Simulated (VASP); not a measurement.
# ZrNBr: electron bands, by element

A single layer of ZrNBr with a rectangular cell, 5.9 Å from its lowest to its highest nuclei, a = 3.581 Å and b = 4.116 Å in the plane. A PBEsol calculation by VASP (a plane-wave cutoff of 400 eV and 7 × 6 × 1 k-points). The size of the dots shows how much of each state lies on each element, as shares of the weight projected on atoms.

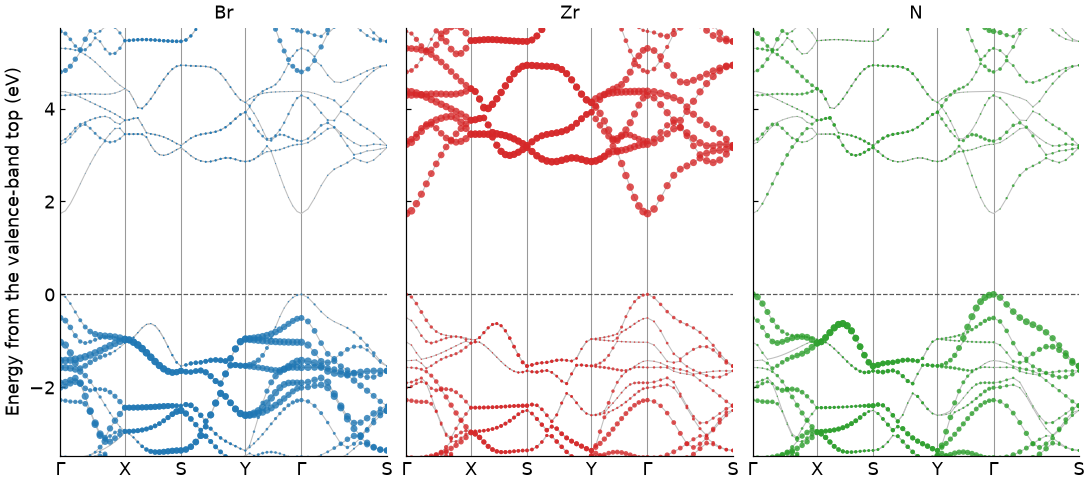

At the valence-band top, at Γ, 76 % of the weight lies on N, 17 % on Zr and 7 % on Br. At the conduction-band bottom, at Γ, nearly all of the weight lies on Zr. Both band edges lie at Γ on this path. The gap is 1.74 eV and direct on this path, to within 0.01 eV. Gaps from PBEsol tend to fall short of measured ones, often by a third or more. The run leaves out spin–orbit coupling, which splits some of these bands by up to a few tenths of an eV.

Measured cost: 2.5 min on 2 MPI ranks of Intel Xeon Platinum 8259CL at 2.50GHz (Skylake/Cascade Lake), shared host (VASP, SCF, bands and DOS, PBEsol, ZrBrN, 6 atoms, k-mesh 7×6×1, cutoff 400 eV).
